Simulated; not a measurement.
## LaCoO3 (Pm-3m): following an unstable mode

Wanted: the energy along a soft mode of LaCoO3 (Pm-3m) and the structure at the end.

Program: an electronic-structure code. Level of theory: DFT PBEsol, scalar-relativistic, plane waves, PAW; PAW set soft_1. Results are calculated unless marked as measured.

### Step 1. The structure

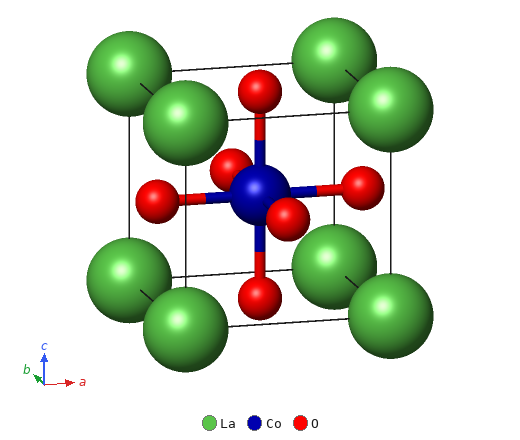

Start, viewed slightly off an axis; lanthanum green, cobalt blue, oxygen red. Some periodic images of atoms are drawn too.

### Step 2. Response at finite wavevector

The cell comes from relaxations at this level that are not shown. Stability and thermal properties need the whole zone. Linear response on a 2×2×2 q mesh gives force constants as far as a supercell of that size would.

The input, input.yaml:

```yaml
crystal:
  lattice:
    - [3.7631097361, 0.0, 0.0]
    - [0.0, 3.7631097361, 0.0]
    - [0.0, 0.0, 3.7631097361]
  atoms:
    - { symbol: La, position: [0.0, 0.0, 0.0] }
    - { symbol: Co, position: [0.5, 0.5, 0.5] }
    - { symbol: O, position: [0.5, 0.5, 0.0] }
    - { symbol: O, position: [0.0, 0.5, 0.5] }
    - { symbol: O, position: [0.5, 0.0, 0.5] }
kpoints:
  mp_grid: { grid: [12, 12, 12] }
hamiltonian:
  xc: pbesol
  pseudopotentials: { kind: paw, paw: { folder: soft_1 }, xc_functional: pbe }
scf:
  occupations: { method: methfessel_paxton, width: 0.2 }
output:
  eigenvalues: true
phonons:
  method: dfpt
  qmesh: [2, 2, 2]
  temperatures: { t_max: 1000, t_step: 50 }
  qpath:
    path:
      - [[0.0, 0.0, 0.0], [0.0, 0.5, 0.0], [0.5, 0.5, 0.0], [0.0, 0.0, 0.0], [0.5, 0.5, 0.5], [0.0, 0.5, 0.0]]
      - [[0.5, 0.5, 0.5], [0.5, 0.5, 0.0]]
    npoints: 10
```

Started as:

```sh
$ dft run input.yaml --threads 4 --pin off --max-ram 10240MiB --backend cpu --events-out ev --progress --plain --runs-dir out
```

Numbers of over 12 decimals in the logs are rounded to 6 here.

The program printed:

```text
Engine: dft, x86_64-unknown-linux-gnu
Pseudopotentials: kind: paw
Pseudopotential: La, paw, valence charge 11, recommended cutoff 420 eV (normal), soft_1/La.paw
Pseudopotential: Co, paw, valence charge 17, recommended cutoff 420 eV (normal), soft_1/Co.paw
Pseudopotential: O, paw, valence charge 6, recommended cutoff 420 eV (normal), soft_1/O.paw
Functional definition: PBEsol
  exchange = pbesol_x
  correlation = pbesol_c
Crystal: 5 atoms, lattice volume = 53.289 Å³
Basis set: ecut = 420 eV, 1021 PW (Γ), exchange–correlation on 54×54×54 points (8 copies of the dense FFT grid, shifted against one another)
Bands: 28, of which v1, the nominal top of the filled ones, is band 23 counted from 1 (22 counted from 0)
Symmetry: 48 space group operations
k-points: 84 of 1728
Non-local potential: La, projectors of the file, l = 0: 3, l = 1: 2, l = 2: 2, l = 3: 3
Non-local potential: Co, projectors of the file, l = 0: 3, l = 1: 2, l = 2: 3, l = 3: 1
Non-local potential: O, projectors of the file, l = 0: 2, l = 1: 2, l = 2: 1
PAW form: soft (Blöchl's): semilocal exchange-correlation on the pseudo side does not see the compensation charge
PAW frozen core: La, regenerated for the run's functional, and the local potential with it (the file was generated under x = pbe(κ = 0.804, μ = 0.219515), c = pbe(β = 0.066725))
PAW frozen core: Co, regenerated for the run's functional, and the local potential with it (the file was generated under x = pbe(κ = 0.804, μ = 0.219515), c = pbe(β = 0.066725))
PAW frozen core: O, regenerated for the run's functional, and the local potential with it (the file was generated under x = pbe(κ = 0.804, μ = 0.219515), c = pbe(β = 0.066725))
PAW one-centre angular grid: La, 590 points (default); XC on 64 Gauss nodes
PAW one-centre angular grid: Co, 590 points (default); XC on 64 Gauss nodes
PAW one-centre angular grid: O, 110 points (default); XC on 64 Gauss nodes
Initial density: superposition of atomic densities (chi_scale 0.1, normalization cell, long waves kept (reshape's long-wave potential 0.00 eV rms))
Initial wavefunctions: pseudopotential atomic-orbital guess
Functional: x = pbesol(κ = 0.804, μ = 0.123457), c = pbesol(β = 0.046)
SCF iter   1: F=—  HF=-12942.210798 eV  |F-HF|=—  |Δ(HF+E_count)|=         —  Δρ=1.90e-1  dr2=1.41e1  ethr=3.10e-3  ⟨swp⟩=4.2  Hψ=8442  notcnv=0
preconditioner: auto → Kerker (q_TF=auto, 2.662 Å⁻¹)  [metal: Δε(μ)=0.005 eV  Ē_g=9.593 eV  σ=0.200 eV  W_gap=0.02  n_scr=18 (ndim 8)  ℏωp=30.5 eV  f_vac=0.000  D(μ)=5.33/eV (n_scr^D=80)]
SCF iter   2: F=—  HF=-12941.083963 eV  |F-HF|=—  |Δ(HF+E_count)|=    1.13e0  S|Δr|=    0.00e0  Δρ=9.10e-2  dr2=3.36e0  ethr=3.10e-3  ⟨swp⟩=2.2  Hψ=4429  notcnv=0  defer=28
SCF iter   3: F=—  HF=-12940.751218 eV  |F-HF|=—  |Δ(HF+E_count)|=   3.33e-1  S|Δr|=    0.00e0  Δρ=1.91e-2  dr2=2.17e-1  ethr=3.10e-3  ⟨swp⟩=2.3  Hψ=3403  notcnv=0  defer=26
SCF iter   4: F=—  HF=-12940.725481 eV  |F-HF|=—  |Δ(HF+E_count)|=   2.57e-2  S|Δr|=    0.00e0  Δρ=5.42e-3  dr2=2.24e-2  ethr=4.72e-4  ⟨swp⟩=2.0  Hψ=3097  notcnv=0  defer=22
SCF iter   5: F=—  HF=-12940.723338 eV  |F-HF|=—  |Δ(HF+E_count)|=   2.14e-3  S|Δr|=    0.00e0  Δρ=2.75e-3  dr2=1.94e-3  ethr=4.87e-5  ⟨swp⟩=2.7  Hψ=4002  notcnv=0  defer=24
SCF iter   6: F=—  HF=-12940.722666 eV  |F-HF|=—  |Δ(HF+E_count)|=   6.72e-4  S|Δr|=    0.00e0  Δρ=6.34e-4  dr2=2.71e-4  ethr=4.22e-6  ⟨swp⟩=2.0  Hψ=4273  notcnv=0  defer=25
SCF iter   7: F=—  HF=-12940.722630 eV  |F-HF|=—  |Δ(HF+E_count)|=   3.60e-5  S|Δr|=    0.00e0  Δρ=1.82e-4  dr2=3.78e-5  ethr=5.88e-7  ⟨swp⟩=2.0  Hψ=3165  notcnv=0  defer=25
SCF iter   8: F=—  HF=-12940.722626 eV  |F-HF|=—  |Δ(HF+E_count)|=   4.32e-6  S|Δr|=    0.00e0  Δρ=4.74e-5  dr2=1.17e-6  ethr=8.23e-8  ⟨swp⟩=2.1  Hψ=3469  notcnv=0  defer=24
SCF iter   9: F=—  HF=-12940.722625 eV  |F-HF|=—  |Δ(HF+E_count)|=   9.34e-7  S|Δr|=    0.00e0  Δρ=1.07e-5  dr2=3.78e-8  ethr=2.55e-9  ⟨swp⟩=2.0  Hψ=3783  notcnv=0  defer=22
SCF iter  10: F=—  HF=-12940.722625 eV  |F-HF|=—  |Δ(HF+E_count)|=   2.22e-9  S|Δr|=    0.00e0  Δρ=1.65e-6  dr2=1.63e-9  ethr=8.22e-11  ⟨swp⟩=2.1  Hψ=3916  notcnv=0  defer=22
SCF iter  11: F=—  HF=-12940.722625 eV  |F-HF|=—  |Δ(HF+E_count)|=  2.64e-10  S|Δr|=    0.00e0  Δρ=3.96e-7  dr2=6.25e-11  ethr=3.55e-12  ⟨swp⟩=2.0  Hψ=3717  notcnv=0  defer=22
SCF iter  12: F=-12940.722625 eV  HF=-12940.722625 eV  |F-HF|=3.64e-12  |Δ(HF+E_count)|=  9.09e-12  S|Δr|=    0.00e0  Δρ=5.03e-8  dr2=1.25e-12  ethr=1.00e-12  ⟨swp⟩=7.9  Hψ=11698  notcnv=0
the search or the solves at the SCF's close seem to have found levels that the self-consistency loop had missed (the run counts 1). By its estimate they hold under 1e-12 electrons; where the run keeps them, the occupations were computed again with them
SCF 1 converged in 12 iterations: F = -12940.722625 eV  dr2 = 1.25e-12
  greatest PAW one-centre occupation: 1.000 electrons in one spin orbital (limit 2), on the Co atom at site 1 (counted from 0), in its partial waves of l = 1
Initial density: read from a saved state, or passed on in memory by an earlier SCF of this step, an earlier step, the calling program or the single point that the run made first
iter 1 solved again at ethr=4.49e-8 eV; its pass at ethr=3.10e-3 eV (dr2=2.07e-5 eV) is discarded
SCF iter   1: F=—  HF=-12940.722625 eV  |F-HF|=—  |Δ(HF+E_count)|=         —  Δρ=6.22e-7  dr2=1.55e-10  ethr=4.49e-8  ⟨swp⟩=3.4  Hψ=15629  notcnv=0
eigensolver tolerance schedule: the retry pair's looser diagonalisation over-reported the residual by 133585.09 of it (diagonalisation noise at an unbounded share of the residual, at the tolerance the schedule requests for it); recorded, not acted on — ethr = c·dr2/N_el stays at c = 1.0e-1
preconditioner: auto → Kerker (q_TF=auto, 2.662 Å⁻¹)  [metal: Δε(μ)=0.023 eV  Ē_g=10.454 eV  σ=0.200 eV  W_gap=0.10  n_scr=18 (ndim 8)  ℏωp=30.5 eV  f_vac=0.000  D(μ)=4.33/eV (n_scr^D=56)]
SCF iter   2: F=—  HF=-12940.722625 eV  |F-HF|=—  |Δ(HF+E_count)|=   4.33e-7  S|Δr|=    0.00e0  Δρ=3.76e-7  dr2=4.49e-11  ethr=1.00e-12  ⟨swp⟩=3.8  Hψ=6771  notcnv=0
SCF iter   3: F=—  HF=-12940.722625 eV  |F-HF|=—  |Δ(HF+E_count)|=  3.64e-12  S|Δr|=    0.00e0  Δρ=2.16e-7  dr2=1.49e-11  ethr=1.00e-12  ⟨swp⟩=1.0  Hψ=2352  notcnv=0
SCF iter   4: F=-12940.722625 eV  HF=-12940.722625 eV  |F-HF|=1.82e-12  |Δ(HF+E_count)|=  3.64e-12  S|Δr|=    0.00e0  Δρ=8.57e-8  dr2=2.48e-12  ethr=1.00e-12  ⟨swp⟩=2.9  Hψ=5590  notcnv=0
SCF 2 converged in 4 iterations: F = -12940.722625 eV  dr2 = 2.48e-12
phonons: the bands overlap, so this run is a metal and interpolates without the dipole-dipole term. If the crystal is really an insulator or semiconductor, its LO-TO splitting is missing
NSCF: frozen V_eff on 84 k-points
NSCF: frozen V_eff on 343 k-points
DFPT response loops at q = (0, 0, 0) (fractional): preconditioner auto → Kerker (q_TF=auto, 2.662 Å⁻¹) (partly filled bands, converged f_vac=0.000); β = 1.00, the filter's whole step (`scf.mixing.beta` (0.50) is not read by the response loops under this deck's `scf.mixing.preconditioner`; to damp them name `kerker` or `kerker_dos`, under which they read `scf.mixing.beta`, and type it under 1.00, their step now; both keys bind the ground state too); Broyden in place of MSR1
NSCF: frozen V_eff on 686 k-points
DFPT response loops at q = (0, 0, -0.5) (fractional): mixed as the last ones told, above
NSCF: frozen V_eff on 686 k-points
DFPT response loops at q = (0, -0.5, -0.5) (fractional): mixed as the last ones told, above
NSCF: frozen V_eff on 686 k-points
DFPT response loops at q = (-0.5, -0.5, -0.5) (fractional): mixed as the last ones told, above
SCF converged after 12 iterations
Stability not checked: this state was not tested for a lower state beside it, because cold or Methfessel-Paxton smearing, or corrected tetrahedra, fill the levels in a way that the test cannot read (fill_not_monotonic; see scf.lower_state_search)
Free energy (F): -12940.722625 eV
Harris-Foulkes:  -12940.722625 eV  (|F-HF|=3.64e-12)
Internal energy: -12940.732787 eV  (E = F + TS)
E sigma→0 (E₀):  -12940.725165 eV
Entropy (-TS):   0.010162 eV (2.032 meV/atom)
Fermi energy:    14.502668 eV
Step filling:    the computed levels leave a gap of 0.0133 eV = 0.1 smearing widths at the electron count; against every level under it full and every level over it empty, smearing changes F+E_penalty+E_count by +4.749 meV and its σ→0 estimate by +2.209 meV
--- Per-component energies (eV) ---
  E_band       = -219.725408
  E_kinetic    = 984.732343
  E_local      = -4694.203628  (includes V_loc(G=0)·N_el)
  E_nonlocal   = 683.701651
  E_hartree    = 2049.060317
  E_xc         = -447.742642
  E_vxc        = -538.231796  (∫ρ·V_xc dr)
  E_paw        = -7336.536194  (= ΣΔE_a)
  E_vpaw       = -753.846771  (= ΣTr[D̂ρ^β])
  E_aug_tail   = 0.002207  (compensation charges beyond the density's cutoff)
  E_ewald      = -4180.210161
  E_core_change = 0.463320  (= ΣΔE_core)
  E_smearing   = 0.010162  (= −TS)
  E_closure    = -0.000000  (closes the sum)
  Σ components = -12940.722625   (vs F -12940.722625, Δ=0.00e0)
--- Band table (eV; the first three rows and the last of 84) ---
  k-point 0: bands = [... 19 lower, 12.6496, 12.8774, 12.8774, 12.8774, 13.9334, 13.9334, 16.7153, 16.7153, ... 1 higher]
  k-point 1: bands = [... 19 lower, 12.5826, 12.6537, 13.0712, 13.0712, 13.9367, 14.2574, 16.8277, 16.8629, ... 1 higher]
  k-point 2: bands = [... 19 lower, 12.4514, 12.6650, 13.4406, 13.4406, 13.9435, 14.7993, 17.1126, 17.2299, ... 1 higher]
  k-point 83: bands = [... 19 lower, 12.9145, 14.7908, 14.7908, 14.7908, 17.8713, 17.8713, 17.8713, 18.0739, ... 1 higher]
--- Phonons (Γ-DFPT): 4 representative perturbations + reference (Σ response iterations 15) ---
  ASR residual: 3.873e-5 → 0.000e0 eV/Å²; symmetrization residual: 3.700e-6 eV/Å²
  ASR residual per site (eV/Å²): 1.67e-5 3.87e-5 1.58e-5 1.58e-5 1.58e-5
  Γ frequencies (cm⁻¹): 0.00 0.00 0.00 43.33 43.33 43.33 126.31 126.31 126.31 185.12 185.12 185.12 577.49 577.49 577.49
--- Phonons (arbitrary-q DFPT): 4 irreducible q on the 2×2×2 mesh ---
  q = [0.0000, 0.0000, 0.0000] (star 1, of the zone-centre solve; hermiticity 4.39e-7, symmetrization 1.12e-12): -0.00 -0.00 0.00 43.33 43.33 43.33 126.31 126.31 126.31 185.12 185.12 185.12 577.49 577.49 577.49
  q = [0.0000, 0.0000, -0.5000] (star 3, 9 solved perturbations in 2646 linear systems a pass and spin channel, the states on 343 of 1728 k-point pairs; hermiticity 3.27e-7, symmetrization 1.40e-12): 86.43 86.43 131.19 131.19 152.89 152.89 167.49 177.04 214.56 214.56 277.06 353.29 571.60 571.60 656.23
  q = [0.0000, -0.5000, -0.5000] (star 3, 9 solved perturbations in 2646 linear systems a pass and spin channel, the states on 343 of 1728 k-point pairs; hermiticity 3.58e-7, symmetrization 1.07e-13): -196.57 67.46 67.46 80.99 178.68 178.68 201.47 201.47 255.74 329.18 329.18 382.40 563.49 632.09 683.98
  q = [-0.5000, -0.5000, -0.5000] (star 1, 4 solved perturbations in 931 linear systems a pass and spin channel, the states on 343 of 1728 k-point pairs; hermiticity 9.49e-8, symmetrization 1.76e-13): -222.95 -222.95 -222.95 115.31 115.31 115.31 294.02 294.02 294.02 359.27 359.27 359.27 627.26 627.26 710.48
  sum rule: each row above includes the acoustic sum rule's correction from the zone centre's row sums; it moved no ω² by more than (0.52 cm⁻¹)²
  mesh force constants: q→R imaginary residual 1.13e-17; ASR residual 3.873e-5 → 0.000e0 eV/Å²; symmetrization residual 1.421e-14 eV/Å²
  interpolated dispersion: 62 rows × 15 modes
  density of states and harmonic sums: on the 16×16×16 q-mesh, interpolated from the force constants of a 2×2×2 supercell (no non-analytic term)
  largest difference from the sums on the solved wave vectors: F 8.32e-2 eV, S 1.14e-4 and C_V 3.83e-5 eV/K
  zero-point energy: 0.242902 eV/cell   skipped modes (ω ≤ 0): 244, of them read as no rigid motion or as one in doubt: 241 (1.480e0 modes/cell left out, lowest -222.95 cm⁻¹)   left out of the sums: 9.87e-2 of the cell's modes: C_V's classical limit lies that fraction below 3 k_B per atom; for a crystal, a wire or a layer, F and S can be off by more, and a phonons.interpolated_qmesh denser along its periods is the remedy for the sampling
```

Wall time 9.3 min (4 threads of Intel Xeon Platinum 8259CL at 2.50GHz (Skylake/Cascade Lake), shared host); peak memory 1.9 GiB; 35 min of CPU time.

This run has no spin polarisation, although Co can carry a moment.

This step gave:

```yaml
volume_per_atom: 10.66 Å³
gap_on_the_k_mesh: 0 eV
sum_rule_residual_before_enforcement: 3.87e-5 eV/Å²
lowest_frequency_on_the_path: -223.0 cm⁻¹
point_group: m-3m
highest_frequency: 710.5 cm⁻¹
highest_optical_zone_centre_mode_no_lo_to_term: 577.5 cm⁻¹
lowest_optical_zone_centre_mode: 43.33 cm⁻¹
lowest_mode_on_the_q_mesh_acoustic_ones_at_the_zone_centre_apart: -222.9 cm⁻¹
```

Frequencies (cm⁻¹) solved at each irreducible wavevector; negative means imaginary. Frequencies by wavevector, by row:

```csv
q in reciprocal lattice units,star,mode 1,mode 2,mode 3,mode 4,mode 13,mode 14,mode 15
0 0 0,1,0,0,0,43.3,577.5,577.5,577.5
0 0 -0.5,3,86.4,86.4,131.2,131.2,571.6,571.6,656.2
0 -0.5 -0.5,3,-196.6,67.5,67.5,81,563.5,632.1,684
-0.5 -0.5 -0.5,1,-222.9,-222.9,-222.9,115.3,627.3,627.3,710.5
```

Interpolated from a 2×2×2 q mesh, rough between the solved points. Phonon branches along the path, in cm⁻¹:

```csv
point,branch 1,branch 2,branch 3,branch 4,branch 12,branch 13,branch 14,branch 15
Γ,0,0,0,43,185,578,578,578
X,86,86,131,131,353,572,572,656
M,-197,68,68,81,382,564,632,684
Γ,0,0,0,43,185,578,578,578
R,-223,-223,-223,115,359,627,627,710
X,86,86,131,131,353,572,572,656
jump to R,-223,-223,-223,115,359,627,627,710
M,-197,68,68,81,382,564,632,684
```

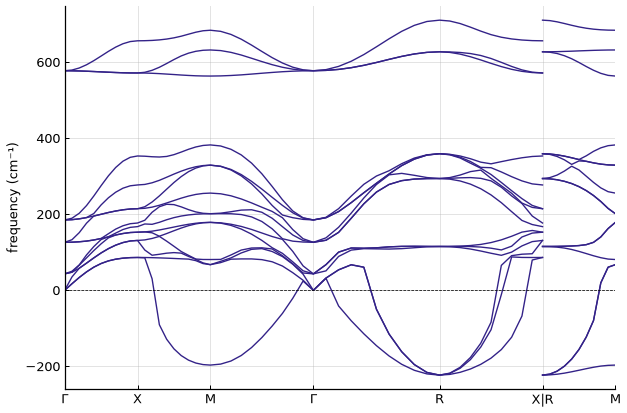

Phonon branches along the path.

Symmetry leaves 4 wavevectors to solve. The lowest mode among them, the acoustic zeros apart, lies at q = (-0.5, -0.5, -0.5) and is imaginary, 222.9i cm⁻¹, so the energy falls along it.

### Step 3. The mode frozen in, largest atomic shift 0 Å

The mode followed lies at q = (-0.5, -0.5, -0.5) with frequency 223.0i cm⁻¹ and is 3-fold degenerate, the softest among the wavevectors solved. At small amplitude the distorted cell has space group no. 140 by a symmetry search on the positions. The undistorted cell that holds it gives the zero of energy on the same k mesh.

System of this step: LaCoO3. The structure is cubic, space group Pm-3m (No. 221). The conventional cell has a = 3.763 Å, b = 3.763 Å, c = 3.763 Å, α = 90.00°, β = 90.00°, γ = 90.00°. Nearest to La lie 12 O at 2.66 Å. Nearest to Co lie 6 O at 1.88 Å. Nearest to O lie 2 Co at 1.88 Å and 4 La at 2.66 Å. Farther neighbours and most contacts between anions are not listed.

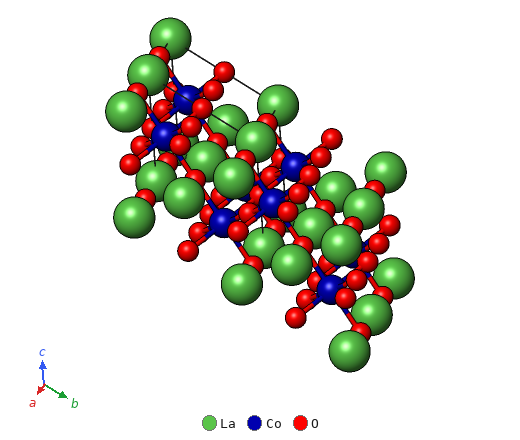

The cell of this step (lanthanum green, cobalt blue, oxygen red). 2×2×1 cells are drawn. Some periodic images of atoms are drawn too.

The input, input.yaml:

```yaml
crystal:
  lattice:
    - [3.7631097361, 3.7631097361, 0.0]
    - [3.7631097361, 0.0, 3.7631097361]
    - [3.7631097361, 0.0, -3.7631097361]
  atoms:
    - { symbol: La, position: [0.0, 0.5, 0.5] }
    - { symbol: La, position: [0.0, 0.0, 0.0] }
    - { symbol: Co, position: [0.5, 0.25, 0.75] }
    - { symbol: Co, position: [0.5, 0.75, 0.25] }
    - { symbol: O, position: [0.5, 0.5, 0.5] }
    - { symbol: O, position: [0.5, 0.0, 0.0] }
    - { symbol: O, position: [0.5, 0.0, 0.5] }
    - { symbol: O, position: [0.5, 0.5, 0.0] }
    - { symbol: O, position: [0.0, 0.0, 0.5] }
    - { symbol: O, position: [0.0, 0.5, 0.0] }
kpoints:
  mp_grid: { grid: [10, 10, 10] }
hamiltonian:
  xc: pbesol
  pseudopotentials: { kind: paw, paw: { folder: soft_1 }, xc_functional: pbe }
scf:
  occupations: { method: methfessel_paxton, width: 0.2 }
output:
  forces: true
  stress: true
  eigenvalues: true
```

The program printed:

```text
[...]
Crystal: 10 atoms, lattice volume = 106.579 Å³
Basis set: ecut = 420 eV, 2085 PW (Γ), exchange–correlation on 72×72×72 points (8 copies of the dense FFT grid, shifted against one another)
Bands: 56, of which v1, the nominal top of the filled ones, is band 46 counted from 1 (45 counted from 0)
Symmetry: 96 space group operations
[...]
k-points: 47 of 1000
[...]
k-point 0: bands = [... 42 lower, 12.9145, 13.9296, 13.9296, 14.7892, 14.7892, 14.7892, 16.7159, 16.7159, ... 6 higher]
  k-point 1: bands = [... 42 lower, 12.9908, 14.1352, 14.1352, 14.7432, 14.7497, 14.7497, 16.8544, 16.8544, ... 6 higher]
  k-point 2: bands = [... 42 lower, 13.1730, 14.5781, 14.5781, 14.6146, 14.6374, 14.6374, 17.1817, 17.1817, ... 6 higher]
  k-point 46: bands = [... 42 lower, 14.2451, 14.2804, 14.3011, 14.3328, 14.5579, 14.7356, 16.6647, 17.2702, ... 6 higher]
[key lines of the parts left out:]
SCF converged after 9 iterations
Free energy (F): -25881.441046 eV
Fermi energy:    14.505004 eV
P = ⅓ Tr σ = -0.0051 GPa (-0.051 kbar)
```

Elapsed: 11 s, on 4 threads; peak memory 0.68 GiB; 39 s of CPU time.

This step gave:

```yaml
pressure: -0.005130 GPa
energy_from_the_undistorted_cell: 0 meV/atom
```

The run ends at a pressure of -0.01 GPa.

### Step 4. The mode frozen in, largest atomic shift 0.32 Å

The atoms are moved along the unstable eigenvector, the largest shift by 0.32 Å, with the cell fixed.

input.yaml, the sections that differ from step 3:

```yaml
crystal:
  lattice:
    - [3.7631097361, 3.7631097361, 0.0]
    - [3.7631097361, 0.0, 3.7631097361]
    - [3.7631097361, 0.0, -3.7631097361]
  atoms:
    - { symbol: La, position: [0.0, 0.5, 0.5] }
    - { symbol: La, position: [0.0, 0.0, 0.0] }
    - { symbol: Co, position: [0.5, 0.25, 0.75] }
    - { symbol: Co, position: [0.5, 0.75, 0.25] }
    - { symbol: O, position: [0.5, 0.5425180266, 0.5425180266] }
    - { symbol: O, position: [0.5, -0.0425180266, -0.0425180266] }
    - { symbol: O, position: [0.5, 0.0425180266, 0.4574819734] }
    - { symbol: O, position: [0.5, 0.4574819734, 0.0425180266] }
    - { symbol: O, position: [0.0, 0.0, 0.5] }
    - { symbol: O, position: [0.0, 0.5, 0.0] }
# kpoints, hamiltonian, scf, output: as in step 3
```

The program printed:

```text
[...]
Crystal: 10 atoms, lattice volume = 106.579 Å³
Basis set: ecut = 420 eV, 2085 PW (Γ), exchange–correlation on 72×72×72 points (8 copies of the dense FFT grid, shifted against one another)
Bands: 56, of which v1, the nominal top of the filled ones, is band 46 counted from 1 (45 counted from 0)
Symmetry: 16 space group operations
[...]
k-points: 102 of 1000
[...]
k-point 0: bands = [... 42 lower, 12.9510, 13.6234, 14.0172, 14.6704, 14.6704, 14.6795, 16.7787, 17.4507, ... 6 higher]
  k-point 1: bands = [... 42 lower, 13.0598, 13.7837, 14.1712, 14.6274, 14.6353, 14.6643, 16.9061, 17.3531, ... 6 higher]
  k-point 2: bands = [... 42 lower, 13.1953, 14.0792, 14.5086, 14.5211, 14.5499, 14.6671, 17.0874, 17.2260, ... 6 higher]
  k-point 101: bands = [... 42 lower, 14.0025, 14.0025, 14.3309, 14.3990, 14.3990, 14.7098, 16.0932, 17.3971, ... 6 higher]
[key lines of the parts left out:]
SCF converged after 10 iterations
Free energy (F): -25881.689503 eV
Fermi energy:    14.444435 eV
P = ⅓ Tr σ = 2.2315 GPa (22.315 kbar)
```

Wall time 21 s (4 threads); peak memory 0.86 GiB.

Numbers from this step:

```
pressure                         : 2.231 GPa
energy from the undistorted cell : -24.61 meV/atom
```

The energy, extrapolated to zero smearing, is -24.61 meV/atom against the undistorted cell.

The run ends at a pressure of 2.23 GPa, with forces up to 0.035 eV/Å.

(Part 1 of 3 ends here.)

[Logs are printed without paths, hosts, clocks, repeated set-up lines and the standing remarks that a program may print on its own settings, such as how far it seeks lower states.]

[Hosts, paths, dates, database ids (printed as entryN), source tags and the programs' standing remarks are cut or masked in the printed files.]
